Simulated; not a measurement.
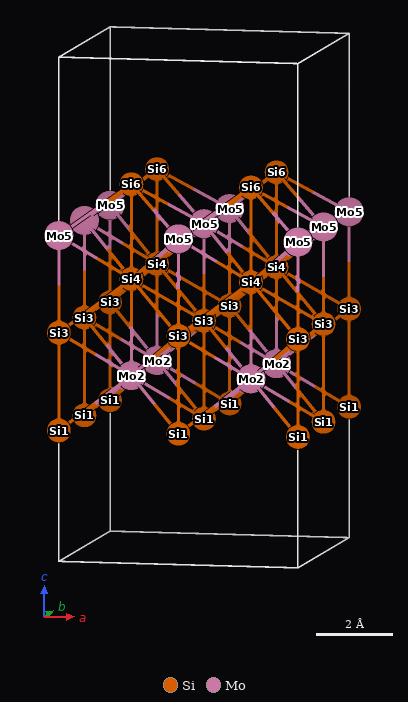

**Figure 1.** The structure as given in the input (ball-and-stick view of the 2 × 2 repeat of the cell, with the vacuum cut short, seen slightly off an axis; atoms are numbered from 1 in the order of the input). An atom can appear more than once, as a periodic image. Near neighbours in the periodic cell (some may lie outside the picture): Si has 4 Mo at 2.57 to 2.62 Å and 1 Si at 2.52 to 2.60 Å; Mo has 9 Si at 2.56 to 2.63 Å; Si has 5 Mo at 2.56 to 2.63 Å and 5 Si at 2.52 to 2.60 Å.

## Run report: MoSi₂, single-point calculation

- system: MoSi₂ (slab, 6 atoms in the cell)
- method: DFT PBE, scalar-relativistic, plane waves, PAW, PAW set soft_1, no spin polarisation

The structure derives from an entry of the Crystallography Open Database. Figures and captions count atoms from 1; the log counts them from 0 in places.

## Input
```yaml
crystal:
  lattice:
    - [3.2169717515, 0.0, 0.0]
    - [0.0, 3.2169717515, 0.0]
    - [0.0, 0.0, 23.3787970174]
  atoms:
    - { symbol: Si, position: [0.0, 0.0, 0.1710952021] }
    - { symbol: Mo, position: [0.5, 0.5, 0.2266291875] }
    - { symbol: Si, position: [0.0, 0.0, 0.2821631729] }
    - { symbol: Si, position: [0.5, 0.5, 0.3363088202] }
    - { symbol: Mo, position: [0.0, 0.0, 0.3923845043] }
    - { symbol: Si, position: [0.5, 0.5, 0.4439405933] }
basis:
  ecutwfc: 420
kpoints:
  mp_grid: { grid: [8, 8, 1] }
hamiltonian:
  xc: pbe
  pseudopotentials: { kind: paw, paw: { folder: soft_1 } }
scf:
  occupations: { method: gaussian, width: 0.1 }
output:
  forces: true
  eigenvalues: true
efield:
  axis: 3
  dipole_correction: true
  ramp_width: 0.04
```

Run on 1 thread of Intel Xeon @ 2.50GHz (Skylake/Cascade Lake), 32 GiB of memory available, shared host.

Command:
```bash
dft run input.yaml --threads 1 --pin off --max-ram 3072MiB --backend cpu --events-out ev --progress --plain --runs-dir out
```

## What the program printed
```
Engine: dft, x86_64-unknown-linux-gnu
Pseudopotentials: kind: paw
Pseudopotential: Si, paw, valence charge 4, recommended cutoff 420 eV (normal), [file]
Pseudopotential: Mo, paw, valence charge 14, recommended cutoff 420 eV (normal), [file]
Functional definition: PBE
  parameter kappa = 0.804
  parameter beta = 0.06672455060314922
  exchange = pbe_x(kappa = kappa, mu = beta*pi^2/3)
  correlation = pbe_c(beta = beta)
Crystal: 6 atoms, lattice volume = 241.945 Å³
Basis set: ecut = 420 eV, 4735 PW (Γ), exchange–correlation on 48×48×320 points (8 copies of the dense FFT grid, shifted against one another)
Bands: 28, of which v1, the nominal top of the filled ones, is band 22 counted from 1 (21 counted from 0)
Symmetry: 8 space group operations
Space group: P4mm (ITA 99), of the structure as read, at distance tolerance 6.2e-5 Å
k-points: 15 of 64
Non-local potential: Si, projectors of the file, l = 0: 2, l = 1: 2, l = 2: 1
Non-local potential: Mo, projectors of the file, l = 0: 3, l = 1: 2, l = 2: 2, l = 3: 1
PAW form: soft (Blöchl's): semilocal exchange-correlation on the pseudo side does not see the compensation charge
PAW one-centre angular grid: Si, 110 points (default); XC on 64 Gauss nodes
PAW one-centre angular grid: Mo, 590 points (default); XC on 64 Gauss nodes
Initial density: superposition of atomic densities (neutral atoms: chi_scale 0, normalization atom)
Initial wavefunctions: pseudopotential atomic-orbital guess
Functional: x = pbe(κ = 0.804, μ = 0.2195149727645171), c = pbe(β = 0.06672455060314922)
SCF iter   1: F=—  HF=-12457.857600 eV  |F-HF|=—  |Δ(HF+E_count)|=         —  Δρ=4.46e-2  dr2=1.33e1  ethr=3.10e-3  p=0.000 e·Å  D=3.40e-7 V/Å  ΔV_dip=-0.00 eV  dr2_dipole=5.46e-3  V_vac-E_F(+/−)=6.53/6.53 eV  ⟨swp⟩=11.2  Hψ=2822  notcnv=0
efield: sawtooth ramp at fractional position 0.7875 (placed from the atoms, in the widest stretch of the axis that holds none; the zero of the levels goes with the place), width 0.0400; the density the first Hamiltonian is built on has a dipole p = 0.000 e·Å; the dipole correction subtracts the counter field D = 3.40e-7 V/Å, which shifts the + side's vacuum level by -0.00 eV against the − side's; the planar-averaged density in the ramp window peaks in size at 1.4e-6 e/Å³
preconditioner: auto → LDOS  [metal: Δε(μ)=0.083 eV  Ē_g=6.750 eV  σ=0.100 eV  W_gap=0.44  n_scr=34 (ndim 8)  ℏωp=12.6 eV  f_vac=0.554  D(μ)=1.93/eV (n_scr^D=8)  β→1.0]
SCF iter   2: F=—  HF=-12458.668160 eV  |F-HF|=—  |Δ(HF+E_count)|=   8.11e-1  Δρ=6.12e-2  dr2=1.95e1  ethr=3.10e-3  p=0.033 e·Å  D=2.49e-2 V/Å  ΔV_dip=-0.58 eV  dr2_dipole=8.79e-2  V_vac-E_F(+/−)=4.38/4.96 eV  ⟨swp⟩=4.3  Hψ=1221  notcnv=0  defer=17
SCF iter   3: F=—  HF=-12455.408331 eV  |F-HF|=—  |Δ(HF+E_count)|=    3.26e0  Δρ=6.55e-3  dr2=2.14e-1  ethr=3.10e-3  p=0.009 e·Å  D=6.79e-3 V/Å  ΔV_dip=-0.16 eV  dr2_dipole=3.24e-4  V_vac-E_F(+/−)=4.92/5.08 eV  ⟨swp⟩=3.3  Hψ=1079  notcnv=0  defer=19
SCF iter   4: F=—  HF=-12455.389838 eV  |F-HF|=—  |Δ(HF+E_count)|=   1.85e-2  Δρ=2.14e-3  dr2=4.76e-2  ethr=4.86e-4  p=0.006 e·Å  D=4.47e-3 V/Å  ΔV_dip=-0.10 eV  dr2_dipole=4.11e-3  V_vac-E_F(+/−)=4.68/4.78 eV  ⟨swp⟩=2.4  Hψ=835  notcnv=0  defer=17
SCF iter   5: F=—  HF=-12455.381184 eV  |F-HF|=—  |Δ(HF+E_count)|=   8.65e-3  Δρ=8.14e-4  dr2=3.33e-3  ethr=1.08e-4  p=0.005 e·Å  D=3.42e-3 V/Å  ΔV_dip=-0.08 eV  dr2_dipole=5.28e-4  V_vac-E_F(+/−)=4.57/4.65 eV  ⟨swp⟩=2.0  Hψ=599  notcnv=0  defer=17
SCF iter   6: F=—  HF=-12455.381491 eV  |F-HF|=—  |Δ(HF+E_count)|=   3.08e-4  Δρ=2.81e-4  dr2=5.15e-4  ethr=7.58e-6  p=0.003 e·Å  D=2.50e-3 V/Å  ΔV_dip=-0.06 eV  dr2_dipole=9.49e-7  V_vac-E_F(+/−)=4.50/4.55 eV  ⟨swp⟩=2.3  Hψ=689  notcnv=0  defer=17
SCF iter   7: F=—  HF=-12455.381438 eV  |F-HF|=—  |Δ(HF+E_count)|=   5.30e-5  Δρ=1.11e-4  dr2=6.64e-5  ethr=1.17e-6  p=0.004 e·Å  D=2.82e-3 V/Å  ΔV_dip=-0.07 eV  dr2_dipole=1.42e-5  V_vac-E_F(+/−)=4.47/4.54 eV  ⟨swp⟩=2.0  Hψ=580  notcnv=0  defer=17
SCF iter   8: F=—  HF=-12455.381529 eV  |F-HF|=—  |Δ(HF+E_count)|=   9.12e-5  Δρ=4.18e-5  dr2=1.83e-5  ethr=1.51e-7  p=0.004 e·Å  D=3.12e-3 V/Å  ΔV_dip=-0.07 eV  dr2_dipole=2.24e-6  V_vac-E_F(+/−)=4.46/4.53 eV  ⟨swp⟩=2.2  Hψ=637  notcnv=0  defer=17
SCF iter   9: F=—  HF=-12455.381529 eV  |F-HF|=—  |Δ(HF+E_count)|=   1.69e-7  Δρ=1.17e-5  dr2=8.89e-7  ethr=4.15e-8  p=0.004 e·Å  D=3.33e-3 V/Å  ΔV_dip=-0.08 eV  dr2_dipole=5.19e-8  V_vac-E_F(+/−)=4.45/4.53 eV  ⟨swp⟩=2.1  Hψ=588  notcnv=0  defer=17
SCF iter  10: F=—  HF=-12455.381529 eV  |F-HF|=—  |Δ(HF+E_count)|=   2.57e-7  Δρ=5.65e-6  dr2=5.45e-7  ethr=2.02e-9  p=0.005 e·Å  D=3.38e-3 V/Å  ΔV_dip=-0.08 eV  dr2_dipole=1.28e-7  V_vac-E_F(+/−)=4.45/4.53 eV  ⟨swp⟩=2.6  Hψ=771  notcnv=0  defer=17
SCF iter  11: F=-12455.381529 eV  HF=-12455.381529 eV  |F-HF|=1.32e-8  |Δ(HF+E_count)|=   7.04e-9  Δρ=1.49e-6  dr2=8.02e-9  ethr=2.27e-10  p=0.005 e·Å  D=3.41e-3 V/Å  ΔV_dip=-0.08 eV  dr2_dipole=4.20e-11  V_vac-E_F(+/−)=4.45/4.53 eV  ⟨swp⟩=13.4  Hψ=2626  notcnv=0
SCF 1 converged in 11 iterations: F = -12455.381529 eV  dr2 = 8.02e-9
  greatest PAW one-centre occupation: 0.999 electrons in one spin orbital (limit 2), on the Mo atom at site 4 (counted from 0), in its partial waves of l = 0
```

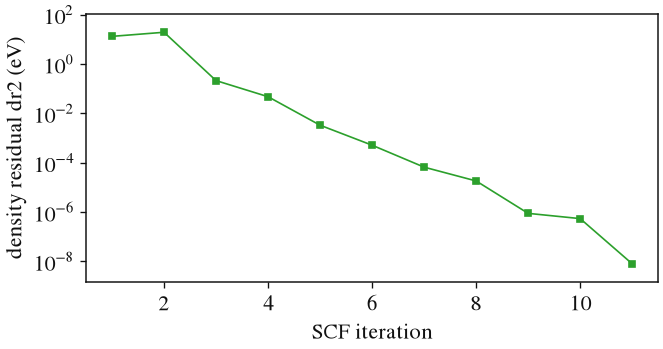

**Figure 2.** Convergence of the self-consistent field: density residual dr2 against the SCF iteration. The residual falls almost steadily, with no more than small rises.

```
SCF converged after 11 iterations
Free energy (F): -12455.381529 eV
Harris-Foulkes:  -12455.381529 eV  (|F-HF|=1.32e-8)
Internal energy: -12455.361461 eV  (E = F + TS)
E sigma→0 (E₀):  -12455.371495 eV
Entropy (-TS):   -0.020068 eV (-3.345 meV/atom)
Fermi energy:    2.296769 eV
Dipole field:    D = 0.003418 V/Å  (p = 0.004570 e·Å, saw-weighted, corrected)
Work function:   Φ+ = 4.4526 eV   Φ− = 4.5325 eV
Levels:          The Fermi level and band energies are counted from a zero that moves with the ramp; work functions are not
--- Per-component energies (eV) ---
  E_band       = -675.132347
  E_kinetic    = 1014.601020
  E_local      = -33163.809966  (includes V_loc(G=0)·N_el)
  E_nonlocal   = 387.813006
  E_hartree    = 16023.195164
  E_xc         = -581.283785
  E_vxc        = -634.437879  (∫ρ·V_xc dr)
  E_paw        = -8469.648639  (= ΣΔE_a)
  E_vpaw       = -325.692960  (= ΣTr[D̂ρ^β])
  E_aug_tail   = 0.000267  (compensation charges beyond the density's cutoff)
  E_efield     = 0.000008  (sawtooth field / dipole correction)
  E_vefield    = -0.005533  (∫n·V_field dr)
  E_ewald      = 12333.771464
  E_smearing   = -0.020068  (= −TS)
  E_closure    = 0.000000  (closes the sum)
  Σ components = -12455.381529   (vs F -12455.381529, Δ=0.00e0)
--- Forces (eV/Å), atoms counted from 1 ---
  atom   1  Si    -0.00000000     0.00000000     0.61642009
  atom   2  Mo    -0.00000000     0.00000000    -0.27016081
  atom   3  Si     0.00000000     0.00000000    -0.38711807
  atom   4  Si    -0.00000000     0.00000000    -0.00130729
  atom   5  Mo    -0.00000000     0.00000000     0.03396647
  atom   6  Si     0.00000000     0.00000000     0.00823299
  max |Σ_I F_I| component: 3.34e-5 eV/Å
--- Band table (eV; the first three rows and the last of 15) ---
  k-point 0: bands = ["-58.2338", "-58.1806", "-32.3548", "-32.3240", "-32.3240", "-32.3233", "-32.2442", "-32.2442", "-10.3884", "-8.1845", "-6.7557", "-3.7553", "-2.5271", "-0.8735", "-0.5480", "0.2785", "0.2785", "0.6217", "1.7040", "1.7040", "2.8004", "3.0106", "3.1077", "3.4683", "3.4683", "3.8751", "5.2728", "5.2728"]
  k-point 1: bands = ["-58.2313", "-58.1781", "-32.3606", "-32.3503", "-32.3204", "-32.3192", "-32.2800", "-32.2407", "-10.1608", "-7.9402", "-6.5924", "-3.7415", "-2.3481", "-1.2517", "-0.5881", "-0.0796", "0.3879", "0.5007", "1.3774", "1.7149", "1.9912", "2.2115", "3.0366", "3.5867", "3.8913", "4.4389", "4.6019", "6.2248"]
  k-point 2: bands = ["-58.2252", "-58.1721", "-32.4480", "-32.3659", "-32.3390", "-32.3118", "-32.3094", "-32.2324", "-9.4990", "-7.2595", "-6.1394", "-4.0806", "-2.3227", "-1.8676", "-1.0307", "-0.3987", "0.4085", "0.4796", "0.8518", "0.9658", "1.3624", "2.0793", "3.0171", "3.2677", "3.9405", "4.1445", "5.4897", "5.7547"]
  k-point 14: bands = ["-58.1999", "-58.1472", "-32.5307", "-32.5307", "-32.4475", "-32.4475", "-32.2972", "-32.2696", "-6.6762", "-6.3441", "-3.8490", "-3.8490", "-2.7294", "-2.6895", "-1.3099", "-1.3099", "-0.8933", "-0.8933", "0.5128", "0.5802", "0.7886", "0.7886", "3.4752", "3.4788", "4.7190", "4.8271", "6.3236", "6.3236"]
```

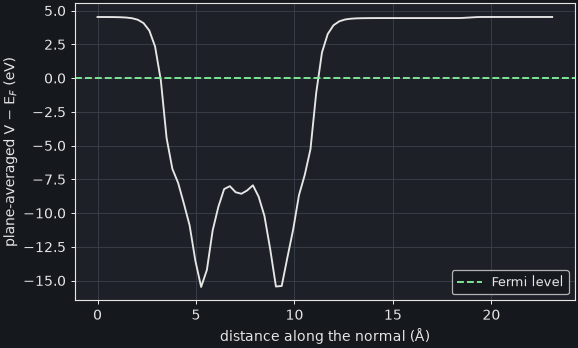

**Figure 3.** Plane average of the electrostatic potential energy of an electron across the cell, from the Fermi level. The vacuum level lies 4.45 eV above the Fermi level on the upper side and 4.53 eV on the lower.

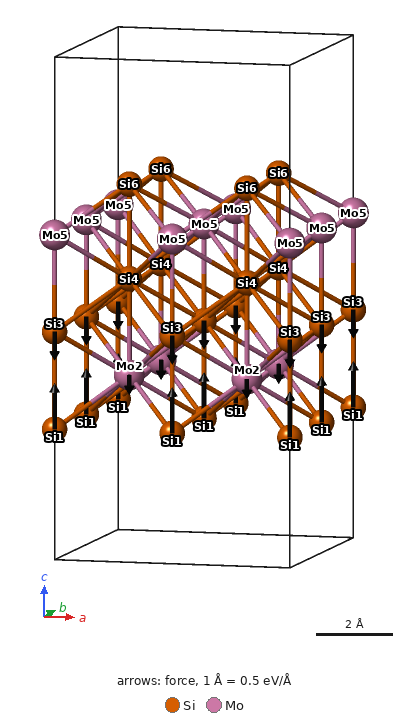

**Figure 4.** Forces on the atoms as black arrows (ball-and-stick view of the 2 × 2 repeat of the cell, with the vacuum cut short, seen slightly off an axis; atoms are numbered from 1 in the order of the input); the smallest are left out. The largest act on Si1 (0.62 eV/Å); Si3 (0.39 eV/Å); Mo2 (0.27 eV/Å). The geometry is not a stationary point of this energy.

## Summary

```tsv
quantity	value
outcome	converged
electrons treated	44
free energy	−12455.3815 eV
work function, top face	4.45 eV
work function, bottom face	4.53 eV
Fermi energy	2.297 eV
gap on the k-point mesh	none (metallic)
work function (upper face)	4.45 eV
largest force (length of the vector)	0.616 eV/Å
wall time	10 s
peak memory	0.44 GiB
```
